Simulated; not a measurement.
# Zone-centre vibrations of SnO₂

Cassiterite (SnO₂, space group P4₂/mnm, No. 136); a = 4.794 Å and c = 3.230 Å. The modes were computed with PBE+D3(BJ) by linear response (a plane-wave cutoff of 420 eV and 6 × 6 × 8 k-points), at the computed lattice constants. Each line is drawn with a width of 8 cm⁻¹, chosen for the plot; the lines are those of transverse modes, and the longitudinal ones of polar modes lie higher.

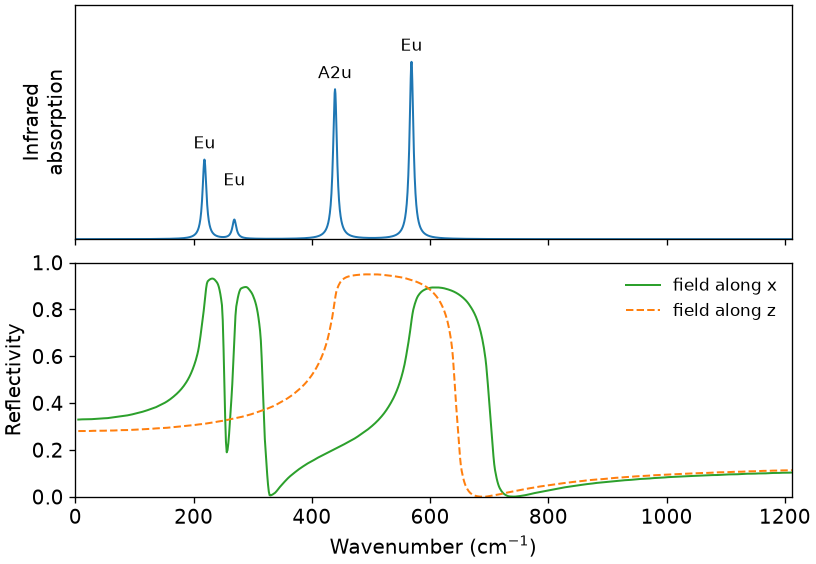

**At which wavenumber is the strongest infrared line?** 568.5 cm⁻¹.

**How many lines does the infrared spectrum show, counting those above 3 % of the strongest?** Four, although there are 15 optical modes at the zone centre.

| frequency (cm⁻¹) | modes | symmetry | infrared (strongest = 100) |
| --- | --- | --- | --- |
| 98.9 | 1 | B1g | 0 |
| 141.8 | 1 | B1u | 0 |
| 218.4 | 2 | Eu | 45 |
| 268.9 | 2 | Eu | 11 |
| 344.2 | 1 | A2g | 0 |
| 439.2 | 1 | A2u | 84 |
| 447.7 | 2 | Eg | 0 |
| 538.8 | 1 | B1u | 0 |
| 568.5 | 2 | Eu | 100 |
| 600.6 | 1 | A1g | 0 |
| 726.2 | 1 | B2g | 0 |

With the field along x more than 80 % of the light is reflected from about 220 to 250 cm⁻¹, from about 270 to 305 cm⁻¹ and from about 570 to 670 cm⁻¹: reststrahlen bands. The reflectivity treats each mode as an oscillator whose damping is assumed to be 2 % of its frequency.

Cost of the run (DFPT phonons, PBE+D3(BJ), SnO2, 6 atoms, k-mesh 6×6×8, cutoff 420 eV): 63 s of wall time on 4 threads of Intel Xeon Platinum 8488C (Sapphire Rapids), shared host.
